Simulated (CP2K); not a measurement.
## Energy of CuAu3 along an even scaling of the cell

System: CuAu3 (4 atoms in the cell).
Method: Kohn-Sham DFT of a periodic cell, PBEsol, GTH-PBE with UZH-TZVP basis, no spin polarisation (CP2K 2026.2).

The 6 runs differ only in the geometry, by an even scaling of the cell at fixed fractional positions. The structure derives from an entry of the Crystallography Open Database.

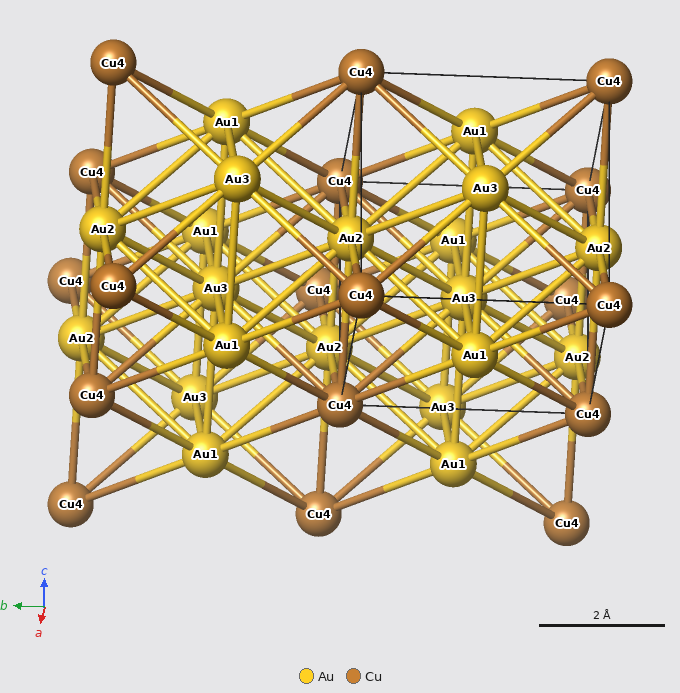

Figure 1. The structure of run 4 (ball-and-stick view of the cell of the calculation, repeated 2 × 2 × 1, seen at an oblique angle; atoms are numbered from 1 in the order of the input). An atom can appear more than once, as a periodic image.

**Input of run 4**
```
&GLOBAL
  PROJECT cuau3_eos
  RUN_TYPE ENERGY_FORCE
  PRINT_LEVEL LOW
&END GLOBAL
&FORCE_EVAL
  METHOD QS
  STRESS_TENSOR ANALYTICAL
  &DFT
    BASIS_SET_FILE_NAME BASIS_MOLOPT_UZH
    POTENTIAL_FILE_NAME POTENTIAL_UZH
    WFN_RESTART_FILE_NAME previous-RESTART.kp
    &MGRID
      CUTOFF 500
      REL_CUTOFF 60
      NGRIDS 5
    &END MGRID
    &QS
      METHOD GPW
      EPS_DEFAULT 1.0E-9
    &END QS
    &KPOINTS
      SCHEME MONKHORST-PACK 7 7 7
      GAMMA_CENTERED T
      SYMMETRY T
      SYMMETRY_BACKEND SPGLIB
    &END KPOINTS
    &SCF
      SCF_GUESS RESTART
      EPS_SCF 1.0E-6
      MAX_SCF 100
      ADDED_MOS 26
      CHOLESKY OFF
      EPS_EIGVAL 1.0E-7
      &DIAGONALIZATION ON
        ALGORITHM STANDARD
      &END DIAGONALIZATION
      &MIXING ON
        METHOD BROYDEN_MIXING
        ALPHA 0.4
        BETA 1.5
        NBUFFER 8
      &END MIXING
      &SMEAR ON
        METHOD FERMI_DIRAC
        ELECTRONIC_TEMPERATURE [K] 580.226
      &END SMEAR
    &END SCF
    &XC
      &XC_FUNCTIONAL
        &GGA_X_PBE_SOL
        &END GGA_X_PBE_SOL
        &GGA_C_PBE_SOL
        &END GGA_C_PBE_SOL
      &END XC_FUNCTIONAL
    &END XC
    &PRINT
      &KPOINTS ON
      &END KPOINTS
      &MULLIKEN ON
      &END MULLIKEN
      &MO ON
        ENERGIES T
        OCCUPATION_NUMBERS T
        &EACH
          QS_SCF 0
        &END EACH
        ADD_LAST NUMERIC
      &END MO
    &END PRINT
  &END DFT
  &SUBSYS
    &CELL
      A 4.0063583840 0.0000000000 0.0000000000
      B 0.0000000000 4.0063583840 0.0000000000
      C 0.0000000000 0.0000000000 4.0063583840
      PERIODIC XYZ
    &END CELL
    &COORD
      SCALED
      Au  0.5000000000 0.5000000000 0.0000000000
      Au  0.5000000000 0.0000000000 0.5000000000
      Au  0.0000000000 0.5000000000 0.5000000000
      Cu  0.0000000000 0.0000000000 0.0000000000
    &END COORD
    &KIND Au
      BASIS_SET TZVP-MOLOPT-PBE-GTH-q11
      POTENTIAL GTH-PBE-q11
    &END KIND
    &KIND Cu
      BASIS_SET TZVP-MOLOPT-PBE-GTH-q11
      POTENTIAL GTH-PBE-q11
    &END KIND
    &PRINT
      &ATOMIC_COORDINATES ON
      &END ATOMIC_COORDINATES
      &CELL ON
      &END CELL
      &SYMMETRY ON
      &END SYMMETRY
    &END PRINT
  &END SUBSYS
  &PRINT
    &FORCES ON
    &END FORCES
    &STRESS_TENSOR ON
    &END STRESS_TENSOR
  &END PRINT
&END FORCE_EVAL
```

Command:
```bash
OMP_NUM_THREADS=1 mpirun -n 2 cp2k.psmp -i cuau3_eos.inp -o cuau3_eos.out
```

Run 5 differs from it as follows:
```diff
-      A 4.0063583840 0.0000000000 0.0000000000
-      B 0.0000000000 4.0063583840 0.0000000000
-      C 0.0000000000 0.0000000000 4.0063583840
+      A 4.0323744272 0.0000000000 0.0000000000
+      B 0.0000000000 4.0323744272 0.0000000000
+      C 0.0000000000 0.0000000000 4.0323744272
```

**Results, with one run withheld**

| run | volume per atom (Å³) | free energy per atom, from the lowest run given (meV) | pressure (GPa) |
| --- | --- | --- | --- |
| 1 | 14.816 | 77.38 | 19.72 |
| 2 | 15.131 | 44.07 | 14.26 |
| 3 | 15.446 | 20.85 | 9.45 |
| 4 | 16.076 | 0.00 | 1.49 |
| 5 | 16.392 | ? | ? |
| 6 | 16.707 | 6.42 | −4.68 |

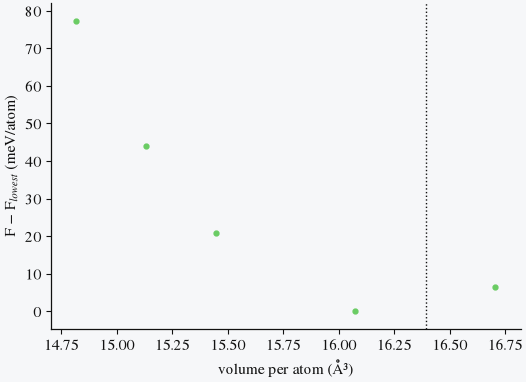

Figure 2. Free energy per atom of the runs given; the dotted line marks run 5.

Fit the runs given and predict run 5.

A cubic polynomial in V^(−2/3) (the Birch–Murnaghan form), fitted to the 5 runs given, misses them by at most 0.01 meV per atom. With x = V^(−2/3) − 0.16010 Å⁻², it reads F = 12.361 + 6542.2 x + 8.397e+05 x² + 4.8893e+06 x³ (meV per atom). At run 5 it gives 0.24 meV per atom, and the run itself gives −0.02. The slope of the fit gives a pressure −dF/dV of −1.70 GPa there, and the run prints −1.81 GPa. The two needn't agree exactly: the fit is approximate, and the printed stress is taken on a finite basis. The fit has its minimum at 16.220 Å³ per atom, where V d²F/dV² gives 167 GPa: the bulk modulus at this level, since symmetry fixes the shape and the positions.

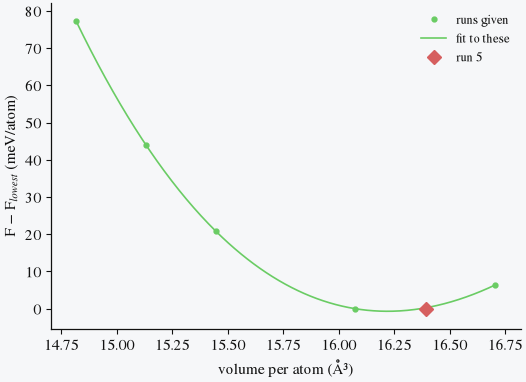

Figure 3. The fit and the withheld run.

**Some lines of the output (run 5)**
```
[...]
 CELL| Volume [angstrom^3]:                                            65.566584
 CELL_REF| Volume [angstrom^3]:                                        65.566584
                        Smear method:                                FERMI_DIRAC
  Step     Update method      Time    Convergence         Total energy    Change
  Fermi energy:                                                 0.33350501021920
  Total energy:                                              -146.94806835233388
  Total energy (extrapolated to T->0):                       -146.94781861751986
 MO| E(Fermi):            0.333505 a.u.          9.075133 eV
```

Notes: Spin–orbit coupling is left out, which matters for Au.

Run times: 6 timed runs behind this (PBEsol single point; inputs of 4 atoms) took 98 s to 2.7 min of wall time each (median 1.8 min), on 2 MPI ranks of Arm Neoverse N1. The hosts were shared with other jobs.
